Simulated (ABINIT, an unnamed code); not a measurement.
# A GW chain in ABINIT: MgS (Niningerite), part 2 of 2

Aim: the G0W0 gap of MgS (Niningerite) on LDA, step by step.

ABINIT 10.8.3.22 (patched build); LDA and many-body steps on it, plane waves. Known limits of the many-body steps: not at the basis limit; coarse k mesh.

So far. Step 2 (Ground state): The gap is indirect, with the least direct gap 0.92 eV higher. Step 3 (Bands along the symmetry lines): The gap is 2.559 eV, as in the run before at this level.

## 4. Empty states on the mesh, 4×4×4 mesh, 123 bands

Level of this step: DFT, LDA, plane waves, norm-conserving pseudopotentials (ABINIT).

The sums over transitions need many empty states on a uniform mesh; this step solves for them.

File run.abi:

```
acell 3*1.0 Angstrom
rprim 
  0.000000000000 2.601650000000 2.601650000000
  2.601650000000 0.000000000000 2.601650000000
  2.601650000000 2.601650000000 0.000000000000
ntypat 2
znucl 12 16
natom 2
typat 1 2
xred 
  0.000000000000 0.000000000000 0.000000000000
  0.500000000000 0.500000000000 0.500000000000
pp_dirpath "pseudos"
pseudos "Mg.upf, S.upf"
ecut 38
ngkpt 4 4 4
nshiftk 1
shiftk 0 0 0
kptopt 1
chksymbreak 0
iscf -2
irdden 1
istwfk *1
nband 123
nbdbuf 10
tolwfr 1e-09
nstep 60
prtvol 0
indata_prefix "in"
outdata_prefix "out"
tmpdata_prefix "tmp"
```

Run with:

```bash
abinit run.abi > log
```

Numbers of over 12 decimals in the logs are rounded to 6 here.

Log:

```text
.Version 10.8.3.22 of ABINIT. v10.8.2 released Aug 2026.

 Symmetries : space group Fm -3 m (#225); Bravais cF (face-center cubic)
[... echo of the input left out ...]
== DATASET  1 ==================================================================
-   mpi_nproc: 1, omp_nthreads: -1 (-1 if OMP is not activated)

--- !DatasetInfo
iteration_state: {dtset: 1, }
dimensions: {natom: 2, nkpt: 8, mband: 123, nsppol: 1, nspinor: 1, nspden: 1, mpw: 2698, }
cutoff_energies: {ecut:  38.0, pawecutdg:  -1.0, }
electrons: {nelect:   1.60000000E+01, charge:   0.00000000E+00, occopt:   1.00000000E+00, tsmear:   1.00000000E-02, }

 Real(R)+Recip(G) space primitive vectors, cartesian coordinates (Bohr,Bohr^-1):
 R(1)=  0.0000000  4.9164060  4.9164060  G(1)= -0.1017003  0.1017003  0.1017003
 R(2)=  4.9164060  0.0000000  4.9164060  G(2)=  0.1017003 -0.1017003  0.1017003
 R(3)=  4.9164060  4.9164060  0.0000000  G(3)=  0.1017003  0.1017003 -0.1017003
 Unit cell volume ucvol=  2.3766937E+02 bohr^3
 Angles (23,13,12)=  6.00000000E+01  6.00000000E+01  6.00000000E+01 degrees

 getcut: wavevector=  0.0000  0.0000  0.0000  ngfft=  40  40  40
         ecut(hartree)=     38.000   => boxcut(ratio)=   2.07320

--- Pseudopotential description ------------------------------------------------
- Mg Generated using ONCVPSP code by D. R. Hamann
- 12.00000  10.00000  180309                  znucl, zion, pspdat
12 -1012 1 -1 1510                            pspcod,pspxc,lmax,lloc,mmax
     nproj     2     2     0
  pspatm : epsatm=    9.23542517
         --- l  ekb(1:nproj) -->
             0    2.239033   -0.828749
             1   -6.545315   -2.523783
 pspatm: atomic psp has been read  and splines computed

- S Generated using ONCVPSP code by D. R. Hamann
- 16.00000   6.00000  180309                  znucl, zion, pspdat
12 -1012 2 -1 1132                            pspcod,pspxc,lmax,lloc,mmax
     nproj     2     2     2
  pspatm : epsatm=    8.64647033
         --- l  ekb(1:nproj) -->
             0    6.829465    0.577472
[...]
pspatm: atomic psp has been read  and splines computed

--------------------------------------------------------------------------------

================================================================================
 prteigrs : about to open file out_EIG
 Non-SCF case, kpt    1 (  0.00000  0.00000  0.00000), residuals and eigenvalues=
  1.08E-10  3.08E-10  3.45E-10  2.50E-10  4.47E-11  7.66E-11  7.24E-11  5.30E-10
  6.39E-11  7.42E-11  2.09E-10  6.19E-10  4.25E-11  9.03E-11  1.10E-10  6.57E-11
  8.88E-11  2.30E-10  2.39E-10  6.25E-11  1.20E-10  2.51E-10  7.05E-11  8.86E-11
[...]
-2.5704E+00 -1.3727E+00 -1.3727E+00 -1.3727E+00 -3.1333E-01  1.5155E-01
  1.5155E-01  1.5155E-01  2.7930E-01  4.3940E-01  4.3940E-01  4.3940E-01
  5.2736E-01  5.2736E-01  6.0606E-01  6.2675E-01  6.2675E-01  6.2675E-01
[...]
3.9134E+00  3.9134E+00  3.9134E+00  3.9427E+00  4.0443E+00  4.0443E+00
  4.0443E+00  4.1065E+00  4.2303E+00  4.2303E+00  4.3072E+00  4.3072E+00
[...]
prteigrs : prtvol=0 or 1, do not print more k-points.

--- !ResultsGS
iteration_state: {dtset: 1, }
comment   : Summary of ground state results
lattice_vectors:
- [  0.0000000,   4.9164060,   4.9164060, ]
- [  4.9164060,   0.0000000,   4.9164060, ]
- [  4.9164060,   4.9164060,   0.0000000, ]
lattice_lengths: [   6.95285,    6.95285,    6.95285, ]
lattice_angles: [ 60.000,  60.000,  60.000, ] # degrees, (23, 13, 12)
lattice_volume:   2.3766937E+02
convergence: {deltae:  0.000E+00, res2:  0.000E+00, residm:  9.953E-10, diffor:  0.000E+00, }
etotal    :  -7.04486377E+01
entropy   :   0.00000000E+00
fermie    :   1.51554438E-01
cartesian_stress_tensor: null
pressure_GPa: null
xred      :
- [  0.0000E+00,   0.0000E+00,   0.0000E+00, Mg]
- [  5.0000E-01,   5.0000E-01,   5.0000E-01,  S]
cartesian_forces: null
force_length_stats: {min: null, max: null, mean: null, }

 Integrated electronic density in atomic spheres:
 ------------------------------------------------
 Atom  Sphere_radius  Integrated_density
[...]
================================================================================

 ----iterations are completed or convergence reached----

 Mean square residual over all n,k,spin=   27.803E-11; max=  99.527E-11
 reduced coordinates (array xred) for    2 atoms
[...]
0.500000000000      0.500000000000      0.500000000000

 cartesian coordinates (angstrom) at end:
    1      0.000000     0.000000     0.000000
    2      2.601650     2.601650     2.601650
 length scales=  1.889726125908  1.889726125908  1.889726125908 bohr
              =  1.000000000000  1.000000000000  1.000000000000 angstroms
 prteigrs : about to open file out_EIG
 Eigenvalues (hartree) for nkpt=   8  k points:
 kpt#   1, nband=123, wtk=  0.01563, kpt=  0.0000  0.0000  0.0000 (reduced coord)
[...]
3.81186    3.81186    3.87193    3.87193    3.91340    3.91340    3.91340    3.94268
   4.04430    4.04430    4.04430    4.10648    4.23026    4.23026    4.30720    4.30720
   4.30720    4.37318    4.45227
 prteigrs : prtvol=0 or 1, do not print more k-points.

== END DATASET(S) ==============================================================
================================================================================

 -outvars: echo values of variables after computation  --------
            nband         123
             nkpt           8
          spgroup         225
 [... the other variables as echoed above ...]

 Calculation completed.
```

Numbers from this step:

| Quantity | Value |
| --- | --- |
| gap | 2.559 eV |
| k of the valence top | 0, 0, 0 |
| k of the conduction bottom | 0.5, 0.5, 0 |
| least direct gap | 3.476 eV |
| k points computed | 8 |
| lowest point of the top converged band, above the valence top | 105.9271 eV |

On this mesh the gap is 2.559 eV.

## 5. Screening, 4×4×4 mesh, 113 bands, screening to 217.7 eV

The RPA dielectric matrix is built and inverted for each q.

This step: RPA screening on LDA, plane waves, norm-conserving pseudopotentials.

run.abi, as its differences from that of step 4:

```diff
@@ -20,10 +20,11 @@
 chksymbreak 0
-iscf -2
-irdden 1
 istwfk *1
-nband 123
-nbdbuf 10
-tolwfr 1e-09
-nstep 60
-prtvol 0
+occopt 1
+irdwfk 1
+optdriver 3
+nband 113
+ecuteps 8
+inclvkb 2
+awtr 1
+symchi 1
 indata_prefix "in"
```

Run with:

```bash
abinit run.abi > log
```

Log:

```text
.Version 10.8.3.22 of ABINIT. v10.8.2 released Aug 2026.

 Symmetries : space group Fm -3 m (#225); Bravais cF (face-center cubic)
[... echo of the input left out ...]
== DATASET  1 ==================================================================
-   mpi_nproc: 1, omp_nthreads: -1 (-1 if OMP is not activated)

--- !DatasetInfo
iteration_state: {dtset: 1, }
dimensions: {natom: 2, nkpt: 8, mband: 113, nsppol: 1, nspinor: 1, nspden: 1, mpw: 2698, }
cutoff_energies: {ecut:  38.0, pawecutdg:  -1.0, }
electrons: {nelect:   1.60000000E+01, charge:   0.00000000E+00, occopt:   1.00000000E+00, tsmear:   1.00000000E-02, }

 SCREENING: Calculation of the susceptibility and dielectric matrices

 Based on a program developped by R.W. Godby, V. Olevano, G. Onida, and L. Reining.
 Incorporated in ABINIT by V. Olevano, G.-M. Rignanese, and M. Torrent.
.Using double precision arithmetic ; gwpc =  8

[... cell and pseudopotentials left out ...]
--------------------------------------------------------------------------------

 ==== K-mesh for the wavefunctions ====
 Number of points in the irreducible wedge :     8
[... list of points left out ...]
 Together with 48 symmetry operations and time-reversal symmetry
 yields    64 points in the full Brillouin Zone.

 ==== Q-mesh for the screening function ====
 Number of points in the irreducible wedge :     8
[... list of points left out ...]
 Together with 48 symmetry operations and time-reversal symmetry
 yields    64 points in the full Brillouin Zone.

 setmesh: FFT mesh size selected  =    27x   27x   27
          total number of points  =        19683

 vcoul_init : cutoff-mode = AUXILIARY_FUNCTION
 q-points for optical limit:   1
     1)      0.000010    0.000020    0.000030

- screening: taking advantage of time-reversal symmetry
- Maximum band index for partially occupied states nbvw = 8
- Remaining bands to be divided among processors   nbcw = 105
- Number of bands treated by each node ~105

 Number of electrons calculated from density =   16.0000; Expected =   16.0000
 average of density, n =  0.067320
 r_s =    1.5249
 omega_plasma =   25.0282 [eV]

 calculating chi0 at frequencies [eV] :
  1    0.000000E+00    0.000000E+00
  2    0.000000E+00    2.502816E+01

--------------------------------------------------------------------------------
  q-point number  1        q = ( 0.000000, 0.000000, 0.000000) [r.l.u.]
--------------------------------------------------------------------------------
[... chi0 elements left out ...]
 For q-point:  0.000010 0.000020 0.000030
  dielectric constant =   6.5425
  dielectric constant without local fields =   7.5245

  Average fulfillment of the sum rule on Im[epsilon] for q-point    1 :     69.13  [%]
[... wings left out ...]
  q-point number  2        q = ( 0.250000, 0.000000, 0.000000) [r.l.u.]
--------------------------------------------------------------------------------
[... chi0 elements left out ...]
  Average fulfillment of the sum rule on Im[epsilon] for q-point    2 :     76.34  [%]

 [... 6 further q-points ...]
```

Hardware: 1 MPI rank.

This step gave:

```yaml
eps_infinity_with_local_fields_on_this_mesh_along_the_program_s_q_direction: 6.543
the_same_without_local_fields: 7.524
plasma_frequency: 25.03 eV
plane_waves_in_the_screening_matrix: 259
```

Local fields lower ε∞ by 13 %. On a Γ-centred mesh this coarse the value itself is usually too large, while a short band sum pulls it down.

## 6. Self-energy, 4×4×4 mesh, 113 bands, screening to 217.7 eV

The self-energy is evaluated for the states that the input lists, and the levels follow from it, in one-shot runs by the linearised quasiparticle equation.

This step: G0W0 on LDA, plane waves, norm-conserving pseudopotentials.

run.abi, as its differences from that of step 5:

```diff
@@ -23,8 +23,17 @@
 irdwfk 1
-optdriver 3
+optdriver 4
 nband 113
+gwcalctyp 0
+ecutsigx 38
+symsigma 1
+nkptgw 2
+kptgw 
+  0.0000000000 0.0000000000 0.0000000000
+  0.5000000000 0.5000000000 0.0000000000
+bdgw 
+  6 12
+  7 10
 ecuteps 8
-inclvkb 2
-awtr 1
-symchi 1
+irdscr 1
+ppmodel 1
 indata_prefix "in"
```

Run with:

```bash
abinit run.abi > log
```

Log:

```text
.Version 10.8.3.22 of ABINIT. v10.8.2 released Aug 2026.

 Symmetries : space group Fm -3 m (#225); Bravais cF (face-center cubic)
[... echo of the input left out ...]
== DATASET  1 ==================================================================
-   mpi_nproc: 1, omp_nthreads: -1 (-1 if OMP is not activated)

--- !DatasetInfo
iteration_state: {dtset: 1, }
dimensions: {natom: 2, nkpt: 8, mband: 113, nsppol: 1, nspinor: 1, nspden: 1, mpw: 2698, }
cutoff_energies: {ecut:  38.0, pawecutdg:  -1.0, }
electrons: {nelect:   1.60000000E+01, charge:   0.00000000E+00, occopt:   1.00000000E+00, tsmear:   1.00000000E-02, }

 SIGMA: Calculation of the GW corrections

 Based on a program developped by R.W. Godby, V. Olevano, G. Onida, and L. Reining.
 Incorporated in ABINIT by V. Olevano, G.-M. Rignanese, and M. Torrent.
.Using double precision arithmetic ; gwpc =  8

[... cell and pseudopotentials left out ...]
--------------------------------------------------------------------------------

 ==== K-mesh for the wavefunctions ====
 Number of points in the irreducible wedge :     8
[... list of points left out ...]
 Together with 48 symmetry operations and time-reversal symmetry
 yields    64 points in the full Brillouin Zone.

 ==== Q-mesh for screening function ====
 Number of points in the irreducible wedge :     8
[... list of points left out ...]
 Together with 48 symmetry operations and time-reversal symmetry
 yields    64 points in the full Brillouin Zone.

 vcoul_init : cutoff-mode = AUXILIARY_FUNCTION
 q-points for optical limit:   1
     1)      0.000010    0.000020    0.000030
 setmesh: FFT mesh size selected  =    40x   40x   40
          total number of points  =        64000

 Number of electrons calculated from density =   16.0000; Expected =   16.0000
 average of density, n =  0.067320
 r_s =    1.5249
 omega_plasma =   25.0282 [eV]

 === KS Band Gaps ===
  >>>> For spin  1
   Minimum direct gap =   3.4763 [eV], located at k-point      :   0.0000  0.0000  0.0000
   Fundamental gap    =   2.5588 [eV], Top of valence bands at :   0.0000  0.0000  0.0000
                                       Bottom of conduction at :   0.5000  0.5000  0.0000
 SIGMA fundamental parameters:
 PLASMON POLE MODEL  1
 number of plane-waves for SigmaX                 2685
 number of plane-waves for SigmaC and W            259
 number of plane-waves for wavefunctions          2685
 number of bands                                   113
 number of independent spin polarizations            1
 number of spinorial components                      1
 number of k-points in IBZ                           8
 number of q-points in IBZ                           8
 number of symmetry operations                      48
 number of k-points in BZ                           64
 number of q-points in BZ                           64
 number of frequencies for dSigma/dE                 9
 frequency step for dSigma/dE [eV]                0.25
 number of omega for Sigma on real axis              0
 max omega for Sigma on real axis  [eV]           0.00
 zcut for avoiding poles [eV]                     0.10

 EPSILON^-1 parameters (SCR file):
 dimension of the eps^-1 matrix on file            259
 dimension of the eps^-1 matrix used               259
 number of plane-waves for wavefunctions          2685
 number of bands                                   113
 number of q-points in IBZ                           8
 number of frequencies                               2
 number of real frequencies                          1
 number of imag frequencies                          1

 matrix elements of self-energy operator (all in [eV])

 Perturbative Calculation

--- !SelfEnergy_ee
iteration_state: {dtset: 1, }
kpoint     : [   0.000,    0.000,    0.000, ]
spin       : 1
KS_gap     :    3.476
QP_gap     :    5.149
Delta_QP_KS:    1.673
data: !SigmaeeData |
     Band     E0 <VxcDFT>   SigX SigC(E0)      Z dSigC/dE  Sig(E)    E-E0       E
        6   4.124 -13.284 -16.382   1.706   0.781  -0.280 -14.372  -1.088   3.036
        7   4.124 -13.284 -16.382   1.706   0.781  -0.280 -14.372  -1.088   3.036
        8   4.124 -13.284 -16.382   1.706   0.781  -0.280 -14.372  -1.088   3.036
        9   7.600 -11.356  -6.443  -4.189   0.807  -0.239 -10.772   0.585   8.185
       10  11.957  -9.766  -4.442  -4.429   0.810  -0.235  -9.041   0.725  12.681
       11  11.957  -9.766  -4.442  -4.429   0.810  -0.235  -9.041   0.725  12.681
       12  11.957  -9.766  -4.442  -4.429   0.810  -0.235  -9.041   0.725  12.681

--- !SelfEnergy_ee
iteration_state: {dtset: 1, }
kpoint     : [   0.500,    0.500,    0.000, ]
spin       : 1
KS_gap     :    4.261
QP_gap     :    6.118
Delta_QP_KS:    1.857
data: !SigmaeeData |
     Band     E0 <VxcDFT>   SigX SigC(E0)      Z dSigC/dE  Sig(E)    E-E0       E
        7   2.422 -12.459 -16.032   2.134   0.777  -0.286 -13.578  -1.118   1.304
        8   2.422 -12.459 -16.032   2.134   0.777  -0.286 -13.578  -1.118   1.304
        9   6.683 -10.852  -6.192  -3.755   0.816  -0.225 -10.113   0.739   7.421
       10   8.392  -8.957  -4.414  -3.859   0.821  -0.219  -8.396   0.561   8.953

== END DATASET(S) ==============================================================
================================================================================

 -outvars: echo values of variables after computation  --------
           etotal      0.0000000000E+00
            nband         113
             nkpt           8
          spgroup         225
 [... the other variables as echoed above ...]

 Calculation completed.
```

This step gave:

```
G0W0 gap on the points computed              : 4.385 eV
starting gap on the mesh                     : 2.559 eV
k of the valence top                         : 0, 0, 0
k of the conduction bottom                   : 0.5, 0.5, 0
Z at the valence top                         : 0.781
Z at the conduction bottom                   : 0.816
least direct G0W0 gap on the computed points : 5.149 eV
```

The gap on the mesh goes from 2.56 eV to 4.38 eV, a correction of +1.83 eV.

Limits: finite bands, cutoff and mesh; coarse k mesh. v1 is the top filled band, c1 the lowest empty one. The levels before and after the correction (eV, zero at the valence-band top of each column):

```
           conduction bottom  valence top
Kohn-Sham               2.56         0.00
     G0W0               4.38         0.00
```

```
                       level  energy (eV)
Kohn-Sham            Γ v3-v1        0.000
Kohn-Sham               Γ c1        3.476
Kohn-Sham            Γ c2-c4        7.833
Kohn-Sham  (0.5 0.5 0) v2-v1       -1.702
Kohn-Sham     (0.5 0.5 0) c1        2.559
Kohn-Sham     (0.5 0.5 0) c2        4.268
     G0W0            Γ v3-v1        0.000
     G0W0               Γ c1        5.149
     G0W0            Γ c2-c4        9.645
     G0W0  (0.5 0.5 0) v2-v1       -1.732
     G0W0     (0.5 0.5 0) c1        4.385
     G0W0     (0.5 0.5 0) c2        5.917
```

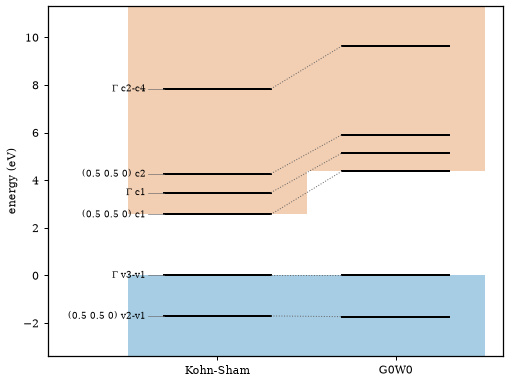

Levels before and after the correction. Shaded: valence and conduction bands.

## 8. What came out

```json
{"LDA gap": "2.56 eV, indirect", "G0W0 gap on the mesh": "4.38 eV", "GW settings": "4×4×4 mesh, 113 bands, screening to 217.7 eV, Godby-Needs plasmon pole", "known limits": "not at the basis limit; coarse k mesh"}
```

In words: G0W0 moves the gap on the mesh from 2.56 eV to 4.38 eV (+1.83 eV), with Z of 0.78 and 0.82 at the edges. Local fields lower the RPA ε∞ on this mesh from 7.52 to 6.54; a Γ-centred mesh this coarse tends to raise both, most where the direct gap is narrow, while a short band sum lowers them. Only 2 of the mesh's irreducible points were corrected, so a valley elsewhere could overtake. Bands and cutoff are finite, so the gap is not at the basis limit. The miss can reach some tenths of an eV and take either sign; the mesh is an error of its own. In the G0W0 run levels were corrected at 2 k points alone, so a gap called «on the mesh» is the least over those, and an edge elsewhere would be missed. The 4×4×4 mesh is coarse for this cell, which bears on the long-range parts of exchange and screening.

[Paths, hosts, dates, memory and timing lines, banners, echoed tables and standing remarks are left out of the program output.]

[Logs are printed without paths, hosts, clocks, repeated set-up lines and the standing remarks that a program may print on its own settings, such as how far it seeks lower states.]

[Runs of the session that timed out or met a known fault of the program may be left out.]

[Hosts, paths, dates, database ids (printed as entryN), source tags and the programs' standing remarks are cut or masked in the printed files.]

[G0W0 gaps are taken among the corrected bands and points alone; a level outside them can change the order at an edge.]

[Where the unnamed code stands beside ABINIT at settings called matched, ABINIT's density can come from a denser mesh and the files from another edition; pairs whose starting gaps differed by over 0.03 eV were left out, so agreement reads better than it is.]
